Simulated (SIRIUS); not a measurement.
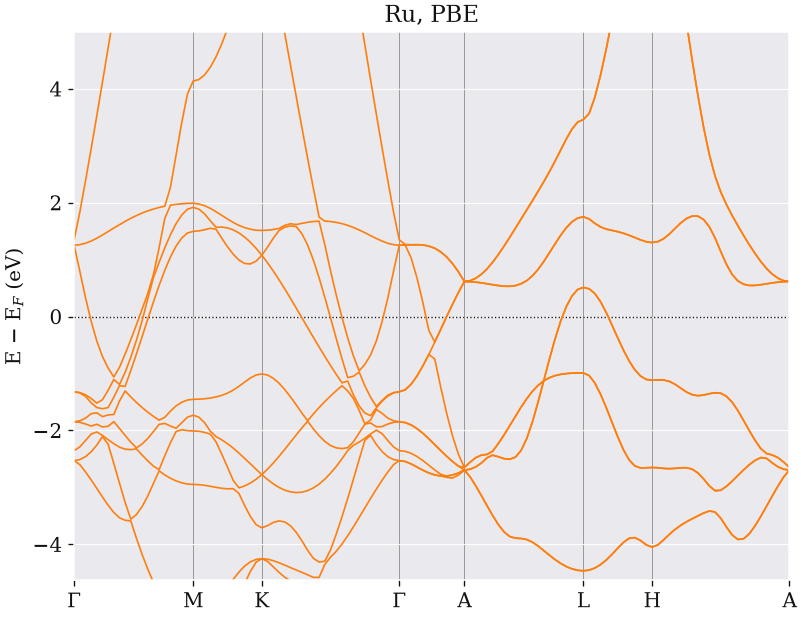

Band structure. Energies are counted from the Fermi level. The path runs straight from each named point to the next.

**What lattice type does the k path imply?**

A hexagonal (primitive) lattice: the path Γ–M–K–Γ–A–L–H–A runs through the special points of its Brillouin zone.

The material is hcp Ru, space group P6_3/mmc, 2 atoms in the cell; a = 2.706 Å, c = 4.282 Å (hexagonal axes).

Level of theory: PBE, all-electron FP-LAPW (ZORA valence), no spin polarisation, no spin-orbit coupling, 11×11×6 k mesh, Fermi-Dirac smearing of 0.05 eV; code SIRIUS.

**Metal, semiconductor or insulator?**

A metal: 4 bands cross the Fermi level along this path.

**On which lines of the path do bands cross the Fermi level?**

Bands cross the Fermi level on Γ–M, K–Γ, Γ–A, A–L and L–H, and not on M–K and H–A.

**Which levels at Γ lie nearest to the Fermi level?**

At Γ the nearest levels lie 1.32 eV below and 1.25 eV above the Fermi level.

The k mesh is thin for a metal, so its Fermi level is uncertain.

Cost: the PBE band structure behind this (2 atoms in its input) took 54 s (wall time) on one thread of Arm Neoverse V1. The host was shared, so the time is rough.
